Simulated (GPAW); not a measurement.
Two runs on H6PbCBr3N (Pm).

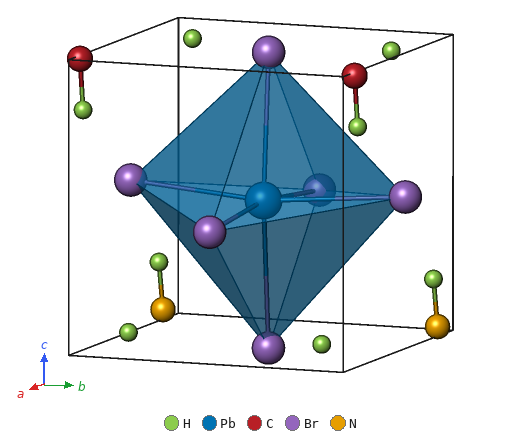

The structure (hydrogen green, lead blue, carbon red, bromine purple, nitrogen orange). Bonds to atoms that aren't drawn are left out. Some periodic images of atoms are drawn too.

```xyz
12
Lattice="6.0385 0.0000 0.0000 0.0000 6.0597 0.0000 -0.0077 0.0000 6.1282" Properties=species:S:1:pos:R:3 pbc="T T T"
H     1.3105    5.2241    5.9332
H     1.0720    0.0000    1.2173
H     4.9819    5.1625    0.3776
H     5.2433    0.0000    4.9743
H     4.9819    0.8972    0.3776
H     1.3105    0.8356    5.9332
Pb    2.8662    3.0298    2.9292
C     5.4108    0.0000    6.0578
Br    2.5893    3.0298    5.9612
Br    2.6219    0.0000    3.1420
Br    5.8331    3.0298    2.7009
N     0.8488    0.0000    0.1990
```

The cell and positions are those that the Materials Project relaxed with its own functionals (PBE, PBE+U or r2SCAN), kept fixed. Spin-orbit coupling is left out unless a run names it.

The first (GPAW, G0W0 on LDA, PAW, 2×2×2 mesh, 350 bands, screening to 78 eV, Godby-Needs plasmon pole) moved the gap on the mesh from 1.90 eV to 3.06 eV.

What gap does the second give (GPAW, one-shot PBE0 on LDA, PAW, 2×2×2 mesh, static)?

3.59 eV, that is +0.53 eV from the first. A hybrid holds a fixed share of exchange, and no screening is computed.

The 2×2×2 mesh is coarse for this cell, which bears on the long-range parts of exchange and screening.

Measured cost of this study's runs, whether or not they are used above (GPAW, H6PbCBr3N, 12 atoms, cutoff 600 eV), all on 8 MPI ranks of AMD EPYC 7R43 (Zen 3), shared host:

| run | level | k-mesh | bands | screening cutoff | frequencies | wall time |
| --- | --- | --- | --- | --- | --- | --- |
| SCF | LDA | 4×4×4 | – | – | – | 78 s |
| states at fixed density | LDA | 2×2×2 | 764 | – | – | 4.5 min |
| G0W0 | LDA | 2×2×2 | 350 | 78 eV | plasmon pole | 76 s |
| hybrid levels | PBE0 on LDA | 2×2×2 | – | – | – | 6.5 s |

Each time is that of one step. Some steps read the files of earlier runs, which need not all be listed here.

[Paths, hosts, dates, memory and timing lines, banners, echoed tables and standing remarks are left out of the program output.]

[Logs are printed without paths, hosts, clocks, repeated set-up lines and the standing remarks that a program may print on its own settings, such as how far it seeks lower states.]

[Runs of the session that timed out or met a known fault of the program may be left out.]

[Hosts, paths, dates, database ids (printed as entryN), source tags and the programs' standing remarks are cut or masked in the printed files.]
